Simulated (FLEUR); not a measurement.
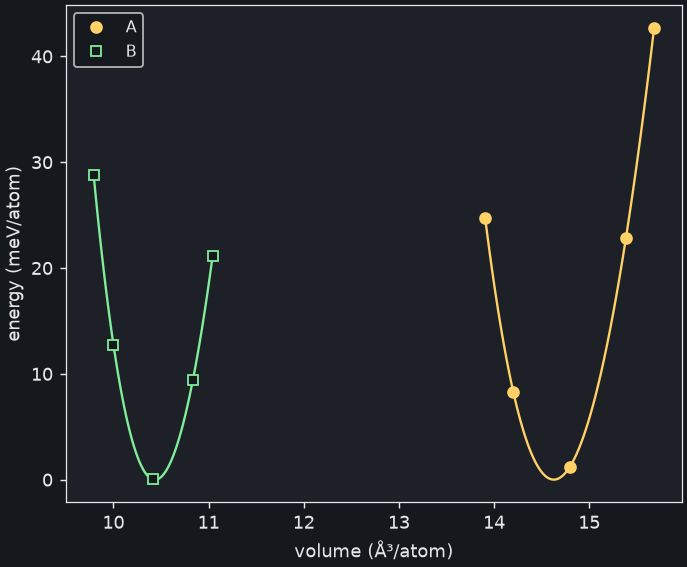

The figure compares two calculations of the energy against volume, each curve from its own zero. The first is for HfN, space group F-43m (No. 216).

The cell holds 2 atoms.

How it was computed, with FLEUR MaX-R8.1 (later development tree): all-electron LAPW DFT, no spin polarisation; energies at scaled volumes of the given cell, shape and fractions fixed, counted from the fit's minimum, third-order Birch-Murnaghan fit. Level: r2SCAN.

k mesh 9×9×9; occupations Fermi–Dirac; smearing width 0.05 eV; potentials all electron; program settings basis FLAPW, kmax 5.22 1/bohr.

In the second, Hf is replaced by Al on all its sites, which gives AlN in the same structure. The second calculation uses k mesh 10×10×10.

Which of A and B is the second calculation, and what did the change do?

B. The equilibrium volume falls from 14.63 to 10.44 Å³/atom (−29 %) and the bulk modulus rises from 204 to 210 GPa (+2.9 %).

V0 and the bulk modulus come from third-order Birch–Murnaghan fits.
